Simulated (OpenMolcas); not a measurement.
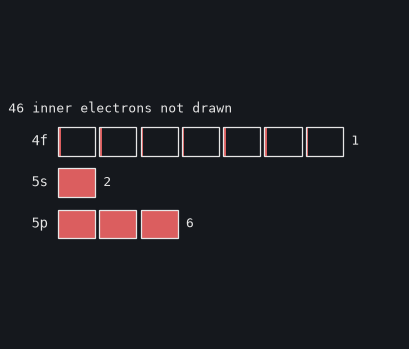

Figure 1. The outer shells of the leading configuration of the lowest level: a box for each of the 2l + 1 orbitals, shaded by the share of the shell that is filled, with the electron count at the right.

**Run report: Ce³⁺, multiconfigurational calculation**

System: Ce³⁺, among 4 point charges of −0.5 e at 2.43 Å, tetrahedron (Td), whose field is part of the energies.
Method: state-averaged CASSCF, active space 1 electron in the shell 4f, basis ANO-RCC-VTZP, DKH2 scalar Hamiltonian, spin-orbit coupling by RASSI with atomic mean-field integrals (OpenMolcas).

## The program's output (extracts)
```
--- SEWARD ---
Basis set label: CE.ANO-RCC...8S7P5D3F2G1H.

      Electronic valence basis set:
      ------------------
      Associated Effective Charge  58.000000 au
      Associated Actual Charge     58.000000 au
      Nuclear Model: Point charge

      Shell  nPrim  nBasis  Cartesian Spherical Contaminant
         s      25       8        X
         p      22       7        X
         d      15       5                 X
         f      11       3                 X
         g       4       2                 X
         h       2       1                 X
                  Relativistic Douglas-Kroll-Hess integrals:
                    - DKH order of Hamiltonian: 2
                    - DKH order of Properties : 0
                  Atomic mean-field integrals
--- RASSCF ---
Wave function specifications:
      -----------------------------

      Number of closed shell electrons          54
      Number of electrons in active shells       1
      Max number of holes in RAS1 space          0
      Max nr of electrons in RAS3 space          0
      Number of inactive orbitals               27
      Number of active orbitals                  7
      Number of secondary orbitals              70
      Spin quantum number                      0.5
      State symmetry                             1
Orbital specifications:
      -----------------------

      Symmetry species                           1
                                                 a
      Frozen orbitals                            0
      Inactive orbitals                         27
      Active orbitals                            7
      RAS1 orbitals                              0
      RAS2 orbitals                              7
      RAS3 orbitals                              0
      Secondary orbitals                        70
      Deleted orbitals                           0
      Number of basis functions                104
      Number of CSFs                             7
      Number of root(s) required                 7
      Iter CI   SX   CI       RASSCF       Energy    max ROT     max BLB   max BLB  Level Ln srch  Step   QN
          iter iter root      energy       change     param      element    value   shift minimum  type update
 Nr of preliminary CI iterations:   1
      Total energies have been shifted. Add                -8000.00 au
        1   1   10    0  -853.33447586    0.00E+00  -6.59E-02   27  40 1  9.40E-02*  0.54   0.00    SX    NO
        2   1    9    0  -853.35507692   -2.06E-02*  5.69E-03   21  54 1  2.54E-02*  0.62   0.00    SX    NO
        3   1    8    0  -853.35668264   -1.61E-03*  2.78E-03   27  40 1  1.12E-02*  0.61   0.00    SX    NO
        4   1    8    0  -853.35688714   -2.04E-04*  1.01E-03   27  40 1  4.03E-03*  0.62   0.00    SX    NO
        5   1    7    0  -853.35692091   -3.38E-05*  7.03E-04   27  40 1  1.74E-03*  0.62   1.70    LS   YES
        6   1    7    0  -853.35692783   -6.92E-06*  2.39E-04   19  52 1 -9.04E-04*  0.62   1.00    QN   YES
        7   1    7    0  -853.35692945   -1.62E-06*  1.28E-04   25  48 1  2.81E-04*  0.62   1.06    QN   YES
        8   1    6    0  -853.35692969   -2.41E-07*  8.48E-05   25  48 1  1.16E-04*  0.62   1.66    LS   YES
        9   1    5    0  -853.35692973   -4.53E-08*  1.40E-05   21  54 1  6.37E-05   0.62   1.00    QN   YES
       10   1    5    0  -853.35692974   -6.61E-09   9.38E-06   23  56 1  9.56E-06   0.62   1.29    QN   YES
      Convergence after 10 iterations
       11   1    5    0  -853.35692974   -5.55E-10   9.38E-06   19  52 1 -1.53E-06   0.62   1.29    QN   YES
      Natural orbitals and occupation numbers for root  1
      sym 1:   0.000000   0.000000   0.000000   1.000000   0.000000  -0.000000  -0.000000
      Natural orbitals and occupation numbers for root  2
      sym 1:   0.000000   0.000000   0.000000   0.000000   1.000000   0.000000  -0.000000
      Natural orbitals and occupation numbers for root  3
      sym 1:   0.000000   0.000000   0.000000   0.000000   1.000000  -0.000000   0.000000
::    RASSCF root number  1 Total energy:  -8853.35715529
::    RASSCF root number  2 Total energy:  -8853.35715529
::    RASSCF root number  3 Total energy:  -8853.35715529
::    RASSCF root number  4 Total energy:  -8853.35691182
::    RASSCF root number  5 Total energy:  -8853.35691182
::    RASSCF root number  6 Total energy:  -8853.35691182
::    RASSCF root number  7 Total energy:  -8853.35630685
--- RASSI ---
SPIN-FREE ENERGIES:
  (Shifted by EMIN (a.u.) =      -8853.3571552932)

 SF State       Relative EMIN(au)   Rel lowest level(eV)    D:o, cm**(-1)      L_eff

     1             0.0000000000        0.0000000000              0.0000         3.0
     2             0.0000000000        0.0000000000              0.0000         3.0
     3             0.0000000000        0.0000000000              0.0000         3.0
     4             0.0002434763        0.0066253273             53.4369         3.0
     5             0.0002434763        0.0066253273             53.4369         3.0
     6             0.0002434763        0.0066253273             53.4369         3.0
     7             0.0008484405        0.0230872429            186.2112         3.0
     Dipole printing threshold changed to   1.00000000E+00

++ Dipole transition strengths (spin-free states):
   -----------------------------------------------
     for osc. strength at least  1.00000000E+00

  ( Max oscillator strength is only    1.4642803197841680E-008 )
--
Eigenvalues of complex Hamiltonian:
   -----------------------------------
  (Shifted by EMIN (a.u.) =      -8853.3571552932)

 SO State       Relative EMIN(au)   Rel lowest level(eV)    D:o, cm**(-1)     J-value

     1            -0.0062012591        0.0000000001              0.0000         1.4
     2            -0.0062012591        0.0000000000              0.0000         2.4
     3            -0.0062012591        0.0000000000              0.0000         2.4
     4            -0.0062012591        0.0000000001              0.0000         1.4
     5            -0.0057983598        0.0109634482             88.4262         2.0
     6            -0.0057983598        0.0109634482             88.4262         2.0
     7             0.0047144633        0.2970319397           2395.7242         2.8
     8             0.0047144633        0.2970319397           2395.7242         2.8
     9             0.0048737030        0.3013650715           2430.6732         3.1
    10             0.0048737030        0.3013650715           2430.6732         3.1
    11             0.0048737030        0.3013650717           2430.6732         2.5
    12             0.0048737030        0.3013650717           2430.6732         2.5
    13             0.0053178782        0.3134516946           2528.1584         2.8
    14             0.0053178782        0.3134516946           2528.1584         2.8
Weights of the five most important spin-orbit-free states for each spin-orbit state.

 SO State  Total energy (au)           Spin-free states, spin, and weights
 -------------------------------------------------------------------------------------------------------
    1        -0.006201       3 0.5  0.3559    2 0.5  0.2778    6 0.5  0.2088    5 0.5  0.0807    4 0.5  0.0576
    2        -0.006201       1 0.5  0.4157    4 0.5  0.1765    2 0.5  0.1503    5 0.5  0.1493    3 0.5  0.0869
    3        -0.006201       1 0.5  0.4162    4 0.5  0.1738    2 0.5  0.1573    5 0.5  0.1507    3 0.5  0.0795
    4        -0.006201       3 0.5  0.3482    2 0.5  0.2853    6 0.5  0.2101    5 0.5  0.0821    4 0.5  0.0549
    5        -0.005798       7 0.5  0.4021    6 0.5  0.1993    4 0.5  0.1993    5 0.5  0.1993    2 0.5  0.0000
    6        -0.005798       7 0.5  0.4021    6 0.5  0.1993    4 0.5  0.1993    5 0.5  0.1993    2 0.5  0.0000
    7         0.004714       1 0.5  0.3333    2 0.5  0.3333    3 0.5  0.3333    5 0.5  0.0000    4 0.5  0.0000
    8         0.004714       1 0.5  0.3333    2 0.5  0.3333    3 0.5  0.3333    5 0.5  0.0000    6 0.5  0.0000
    9         0.004874       6 0.5  0.4038    3 0.5  0.1735    2 0.5  0.1674    5 0.5  0.1430    4 0.5  0.1062
   10         0.004874       6 0.5  0.4038    3 0.5  0.1840    2 0.5  0.1547    5 0.5  0.1373    4 0.5  0.1118
   11         0.004874       4 0.5  0.3225    5 0.5  0.2971    1 0.5  0.2236    2 0.5  0.0762    3 0.5  0.0473
   12         0.004874       4 0.5  0.3301    5 0.5  0.2931    1 0.5  0.2246    2 0.5  0.0645    3 0.5  0.0580
```

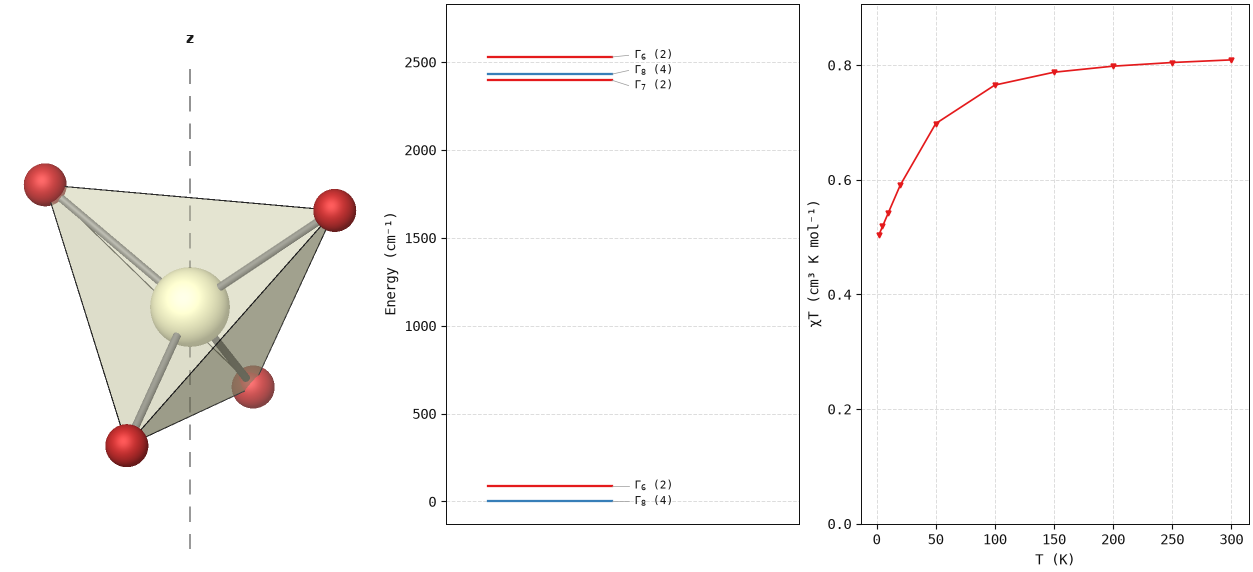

Figure 2. Ce³⁺ (4f) among 4 point charges of −0.5 e at 2.43 Å, arranged as: tetrahedron (Td), with its levels and susceptibility. Labels give the representation in O, Td, D4 or D3 as the site allows (double group for half-integer spin) where it could be assigned and, in brackets, the degeneracy; spin-free states, where drawn, share the zero of the spin-orbit levels. Powder susceptibility by Van Vleck's formula. The ground level is Γ₈, 4-fold degenerate, 100 % from states of spin multiplicity 2, effective J = 2.50, with |mJ| = 1/2 the largest share (50 %). The next level lies at 88 cm⁻¹ (Γ₆). The lowest J multiplet spreads over 88 cm⁻¹. χT is 0.504 cm³ K mol⁻¹ at 2 K and 0.809 at 300 K, an effective moment of 2.54 μB.

## The input
```
&GATEWAY
Coord
1

Ce 0.0 0.0 0.0
Basis=ANO-RCC-VTZP
Group=NoSym
NoMove
AngMom=0.0 0.0 0.0
AMFI
XField
4 Angstrom 0
1.402961 1.402961 1.402961 -0.500000
1.402961 -1.402961 -1.402961 -0.500000
-1.402961 1.402961 -1.402961 -0.500000
-1.402961 -1.402961 1.402961 -0.500000
&SEWARD
&RASSCF
FileOrb=start.orb
Symmetry=1
Spin=2
nActEl=1 0 0
Inactive=27
Ras2=7
CIRoot=7 7 1
SDav=7
CIMx=300
Iter=120 100
PrWF=0.3
OrbListing=Nothing
MaxOrb=0
>>> COPY $Project.JobIph JOB001
&RASSI
NrOfJobIphs=1 7
1 2 3 4 5 6 7
IphNames
JOB001
EJob
SpinOrbit
DIPRint=1.0
SOCoupling=1000.0
Subsets=2
Property=9
'ANGMOM' 1 'ANGMOM' 2 'ANGMOM' 3 'MLTPL  1' 1 'MLTPL  1' 2 'MLTPL  1' 3
'AMFI' 1 'AMFI' 2 'AMFI' 3
SOProperty=3
'ANGMOM' 1 'ANGMOM' 2 'ANGMOM' 3
```

The file start.orb holds starting orbitals from an earlier step. A driver script formed the levels outside the program, from RASSI's spin-orbit matrix and the active-space energies, averaged over the components of each term or state.

Launched with:
```bash
OMP_NUM_THREADS=1 MOLCAS_MEM=2252 MOLCAS_PROJECT=a pymolcas a.inp > a.log  # once for each step of the input, in one work folder
```

## Summary

```tsv
quantity	value
outcome	converged
energy of the lowest spin-free term	−8853.35716 hartree
energy of the lowest spin-orbit level	−8853.36336 hartree
largest spread among components of a term	0.0 cm⁻¹
hardware	1 CPU thread, shared host
wall time	7 s
```

## Remarks

Limits: point charges have no covalency.
